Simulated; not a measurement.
# Zone-centre vibrations of KBr

KBr, cubic, space group Pm3̄m (No. 221), with a = 3.827 Å. The modes were computed with LDA by linear response (a plane-wave cutoff of 980 eV and 6 × 6 × 6 k-points). Each line is drawn with a width of 4 cm⁻¹, chosen for the plot; the lines are those of transverse modes, and the longitudinal ones of polar modes lie higher.

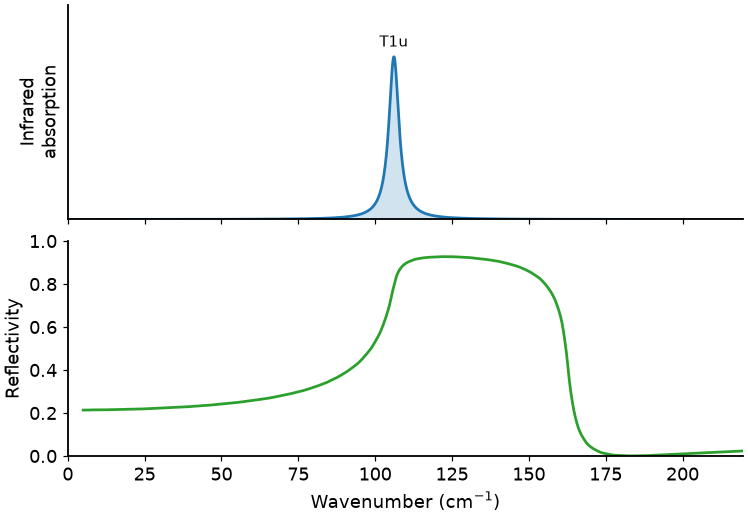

With two atoms in the primitive cell there are 3 optical modes. The two transverse ones lie at 106.1 cm⁻¹; the longitudinal one is lifted by its electric field. No mode appears in both spectra, as must be in a crystal with inversion symmetry. The vibrations raise the dielectric constant from 3.13 (electrons alone) to 7.37. By the Lyddane–Sachs–Teller relation the longitudinal partner of the single infrared mode then lies at 163 cm⁻¹. More than 80 % of the light is reflected from about 105 to 155 cm⁻¹: the reststrahlen band. The reflectivity treats each mode as an oscillator whose damping is assumed to be 2 % of its frequency.

This is not the usual form of KBr, which has the space group Fm3̄m.

Run time: 58 s on 2 threads of Intel Xeon Platinum 8488C (Sapphire Rapids), shared host (DFPT phonons and Raman tensors, LDA, KBr, 2 atoms, k-mesh 6×6×6, cutoff 979.6 eV).
